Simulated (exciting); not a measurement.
# Sr L₃-edge absorption of SrO, all-electron BSE, part 2 of 2

Wanted: the near-edge spectrum and the bound core excitons at the Sr L₃ edge of SrO.

exciting sodium; X-ray absorption, core-level Bethe-Salpeter equation, exchange and statically screened direct term, Tamm-Dancoff, all-electron LAPW+lo PBE.

So far. Step 5 (Independent particles): Maxima (height): 5.7 eV (0.56), 7.4 eV (0.56), 12.8 eV (0.22), 17.5 eV (0.24) and 24.7 eV (0.25). Against the singlet run the r.m.s. difference is 94 %. Moving the earlier curve by +6.4 eV leaves 36 %. The highest maximum lies at 5.7 eV (0.56), against 1.0 eV (1.00). Step 6 (Exchange alone): Maxima (height): 5.7 eV (0.56), 7.4 eV (0.56), 12.8 eV (0.22), 17.5 eV (0.24) and 24.7 eV (0.25). The spectrum is that of the independent-particle run within 1 %.

The database entry behind the starting cell differs from later determinations by our own check (about 0.5 % short), so it need not match the best structure at ambient conditions.

## 8. Coarser mesh

Changed against the first singlet run: k mesh from 4×4×4 to 2×2×2.

Contents of input.xml:

```
<input>
  <title>SrO</title>
  <structure speciespath="." autormt="false" epslat="1.0e-5">
    <crystal>
      <basevect>0.0000000000 4.8496041527 4.8496041527</basevect>
      <basevect>4.8496041527 0.0000000000 4.8496041527</basevect>
      <basevect>4.8496041527 4.8496041527 0.0000000000</basevect>
    </crystal>
    <species speciesfile="Sr.xml" rmt="2.464">
      <atom coord="0.5000000000 0.5000000000 0.5000000000"/>
    </species>
    <species speciesfile="O.xml" rmt="2.240">
      <atom coord="0.0000000000 0.0000000000 0.0000000000"/>
    </species>
  </structure>
  <groundstate do="skip" xctype="GGA_PBE" ngridk="5 5 5" rgkmax="7" gmaxvr="14" nempty="8" swidth="0.001" maxscl="100" epsengy="1e-5"/>
  <xs xstype="BSE" ngridk="2 2 2" ngridq="2 2 2" vkloff="0.097 0.273 0.493" rgkmax="7" nempty="24" gqmax="3" lmaxapwwf="5" lmaxemat="3" broad="0.02536" tevout="true">
    <energywindow intv="68.974 70.591" points="439"/>
    <screening screentype="full" nempty="40"/>
    <BSE xas="true" xasspecies="1" xasatom="1" xasedge="L3" bsetype="singlet" nstlxas="1 20"/>
    <qpointset>
      <qpoint>0 0 0</qpoint>
    </qpointset>
    <plan>
      <doonly task="xsgeneigvec"/>
      <doonly task="writepmatxs"/>
      <doonly task="scrgeneigvec"/>
      <doonly task="scrwritepmat"/>
      <doonly task="screen"/>
      <doonly task="scrcoulint"/>
    </plan>
  </xs>
</input>
```

Contents of input.xml for the exchange start (cutoff and plan only):

```
  gqmax="2"
  <plan>
    <doonly task="exccoulint"/>
  </plan>
```

Contents of input.xml for the last start (plan only):

```
  <plan>
    <doonly task="bse"/>
  </plan>
```

On the command line:

```
> OMP_NUM_THREADS=1 mpirun -n 2 exciting
> OMP_NUM_THREADS=1 mpirun -n 2 exciting
> OMP_NUM_THREADS=2 exciting
```

Numbers of over 12 decimals in the logs are rounded to 6 here.

The log of the run:

```text
| EXCITING SODIUM started for task xsgeneigvec ( 301)                          =
One-shot GS runs for BSE calculations
One-shot GS runs for k+qmt/2 grids
Info(xsgeneigvec): Generating eigenvectors for Q-point      1
Info(xsgeneigvec): Generation of eigenvectors finished
| EXCITING SODIUM started for task writepmatxs ( 320)                          =
Info(writepmatxs): Momentum matrix elements finished
| EXCITING SODIUM started for task scrgeneigvec ( 401)                         =
One-shot GS runs for BSE calculations
One-shot GS runs for k+qmt/2 grids
[...]
Info(setup_bse_block): Setting up RR part of hamiltonian
Info(setup_bse_block): Singlet spin state
Info(bse): Diagonalizing RR Hamiltonian (TDA)
Info(bse): Invoking Lapack routine ZHEEVR
       640 eigen solutions found in the interval:
         i1=       1 i2=     640
Info(bse): Writing excition energies and oscillator strengths to text file.
Info(makespectrum_dist): Making spectrum using formula for coupling with time reversed AR basis.
Info(makespectrum_dist): Using formalism for vanishing momentum transfer.
Info(writederived): Writing quantities derived from the macroscopic dielectric function.
Info(bselauncher): Spectrum finished for iqmt=  1
Info(bselauncher): All done for BSE type singlet
```

Elapsed: 56 s, on 2 MPI ranks of Arm Neoverse V1, shared host.

Wall time by task: xsgeneigvec 2.5 s, writepmatxs 2.5 s, scrgeneigvec 1.3 s, scrwritepmat 1.6 s, screen 4.1 s, scrcoulint 5.4 s, exccoulint 33 s, bse 1 s.

These settings are cheaper. The spectrum differs from the singlet run by 12 % r.m.s. The highest maximum lies at 1.2 eV (0.97), against 1.0 eV (1.00). The first bright state moves from -1.47 to -1.56 eV. The lowest bare transition of this run lies at 0.70 eV, against 0.05. A coarse mesh samples few band energies, and it inflates the long-range part of the attraction.

| E (eV) | first run | this run |
| --- | --- | --- |
| -6.0 | 0.03 | 0.03 |
| -5.0 | 0.04 | 0.04 |
| -4.0 | 0.07 | 0.07 |
| -3.0 | 0.16 | 0.14 |
| -2.0 | 0.49 | 0.40 |
| -1.0 | 0.66 | 0.75 |
| 0.0 | 0.58 | 0.54 |
| 1.0 | 1.00 | 0.93 |
| 2.0 | 0.51 | 0.58 |
| 3.0 | 0.32 | 0.33 |
| 4.0 | 0.24 | 0.25 |
| 5.0 | 0.19 | 0.22 |
| 6.0 | 0.17 | 0.14 |
| 7.0 | 0.13 | 0.13 |
| 8.0 | 0.12 | 0.13 |
| 9.0 | 0.11 | 0.10 |
| 10.0 | 0.11 | 0.14 |
| 11.0 | 0.14 | 0.16 |
| 12.0 | 0.13 | 0.13 |
| 13.0 | 0.11 | 0.10 |
| 14.0 | 0.10 | 0.10 |
| 15.0 | 0.11 | 0.15 |
| 16.0 | 0.18 | 0.14 |
| 17.0 | 0.12 | 0.12 |
| 18.0 | 0.11 | 0.12 |
| 19.0 | 0.11 | 0.13 |
| 20.0 | 0.12 | 0.12 |
| 21.0 | 0.14 | 0.11 |
| 22.0 | 0.15 | 0.15 |
| 23.0 | 0.14 | 0.14 |
| 24.0 | 0.12 | 0.09 |

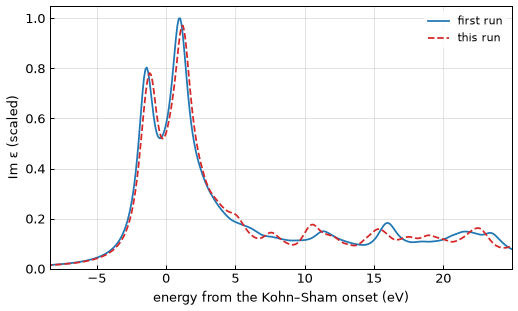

This run beside the first singlet run.

## 9. The levels of theory side by side

| level | curve passes 0.15 (eV) | highest maximum (eV) | its height |
| --- | --- | --- | --- |
| IP | 1.8 | 5.7 | 0.56 |
| RPA | 1.8 | 5.7 | 0.56 |
| singlet | -3.0 | 1.0 | 1.00 |

| E (eV) | IP | RPA | singlet |
| --- | --- | --- | --- |
| -6.0 | 0.01 | 0.01 | 0.03 |
| -5.0 | 0.01 | 0.01 | 0.04 |
| -4.0 | 0.01 | 0.01 | 0.07 |
| -3.0 | 0.01 | 0.01 | 0.16 |
| -2.0 | 0.02 | 0.02 | 0.49 |
| -1.0 | 0.03 | 0.03 | 0.66 |
| 0.0 | 0.06 | 0.06 | 0.58 |
| 1.0 | 0.10 | 0.10 | 1.00 |
| 2.0 | 0.17 | 0.17 | 0.51 |
| 3.0 | 0.23 | 0.23 | 0.32 |
| 4.0 | 0.30 | 0.30 | 0.24 |
| 5.0 | 0.44 | 0.44 | 0.19 |
| 6.0 | 0.55 | 0.55 | 0.17 |
| 7.0 | 0.55 | 0.55 | 0.13 |
| 8.0 | 0.51 | 0.51 | 0.12 |
| 9.0 | 0.30 | 0.30 | 0.11 |
| 10.0 | 0.21 | 0.21 | 0.11 |
| 11.0 | 0.17 | 0.17 | 0.14 |
| 12.0 | 0.18 | 0.18 | 0.13 |
| 13.0 | 0.22 | 0.22 | 0.11 |
| 14.0 | 0.17 | 0.17 | 0.10 |
| 15.0 | 0.13 | 0.13 | 0.11 |
| 16.0 | 0.12 | 0.12 | 0.18 |
| 17.0 | 0.21 | 0.21 | 0.12 |
| 18.0 | 0.22 | 0.22 | 0.11 |
| 19.0 | 0.17 | 0.17 | 0.11 |
| 20.0 | 0.17 | 0.17 | 0.12 |
| 21.0 | 0.17 | 0.17 | 0.14 |
| 22.0 | 0.16 | 0.16 | 0.15 |
| 23.0 | 0.19 | 0.19 | 0.14 |
| 24.0 | 0.21 | 0.21 | 0.12 |

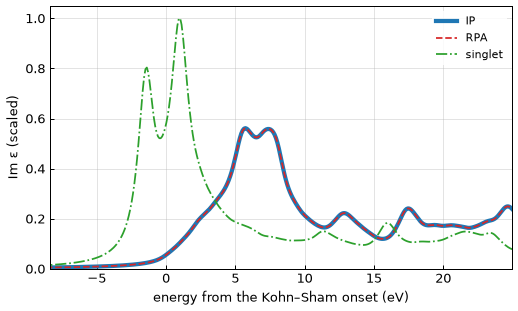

The spectrum at each level.

## 10. Results

| Property | Result |
| --- | --- |
| absorber and edge | Sr L₃, atom 1 |
| surroundings | 6 O at 2.57 Å (octahedral, site symmetry m-3m) |
| first bright state | -1.47 eV from the Kohn–Sham onset, on this mesh |
| highest maximum | 1.0 eV |
| cost of the BSE run | 11 min on 2 MPI ranks of Arm Neoverse V1, shared host; the last task ran on as many threads |

In words: Is a core exciton bound? Yes on this mesh: the first bright state (over 5 % of the brightest) lies at -1.47 eV from the Kohn–Sham onset. Changing the half width (eV) from 0.69 to 0.17 alters the spectrum by 79 % r.m.s. Exchange alone changes the independent-particle spectrum by 0.1 % r.m.s. With 64 k points the binding energies are rough, and fine structure above the first lines is partly noise of the mesh. Exchange and the short-range direct term aren't converged in the kernel cutoff. The zero comes from the unshifted 5×5×5 ground-state mesh; it is exact only where the band minimum lies on that mesh. The conduction states carry no spin here, so the exchange coupling to the spinor core hole is only partly held. This core level is treated alone, with no coupling to its spin–orbit partner. The Kohn–Sham onset, 1889 eV, is no photon energy (tabulated edge of the element: 1940 eV): the scale needs a rigid shift. Bands and screening come from semilocal DFT, whose small gap overscreens. Vibrations and energy-dependent lifetimes are left out. The structure is a published determination, not relaxed.

[Banner, clock and machine lines of the logs are left out without a mark of their own.]

[Logs are printed without paths, hosts, clocks, repeated set-up lines and the standing remarks that a program may print on its own settings, such as how far it seeks lower states.]

[Hosts, paths, dates, database ids (printed as entryN), source tags and the programs' standing remarks are cut or masked in the printed files.]
